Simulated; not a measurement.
# GaAs: thermal expansion from first principles

GaAs in the cubic space group F4̄3m, with a = 5.666 Å. Computed with r²SCAN phonons from the program in the quasi-harmonic approximation.

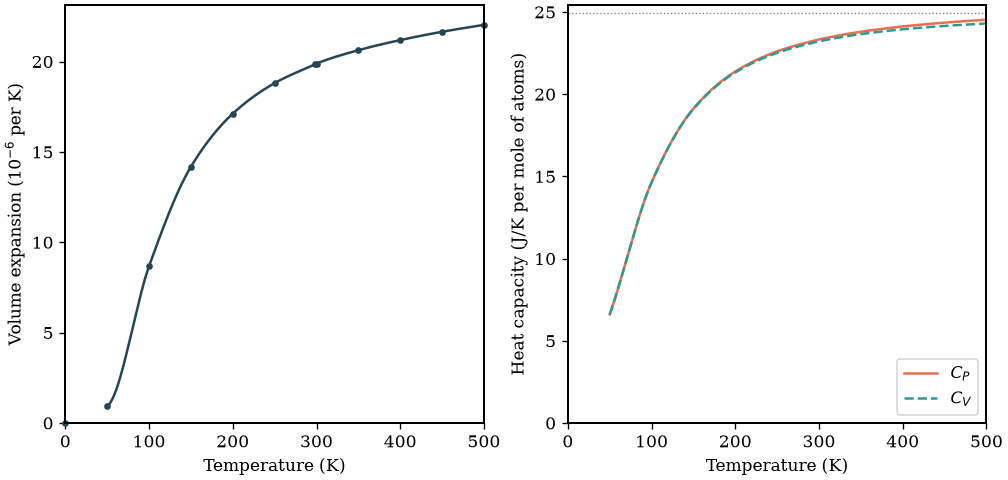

At 300 K the volume grows by 19.9 × 10⁻⁶ per kelvin, which is 6.6 × 10⁻⁶ for a length. At 500 K the heat capacity at constant pressure exceeds that at constant volume by 0.2 J/K per mole of atoms. These are quasi-harmonic values: phonons at several volumes, no other anharmonic effects.

Measured cost: 83 min on 8 threads of Arm Neoverse N1, shared host (DFPT phonons and thermal expansion, r2SCAN, GaAs, 2 atoms, k-mesh 8×8×8, cutoff 580 eV, q-mesh 4×4×4).
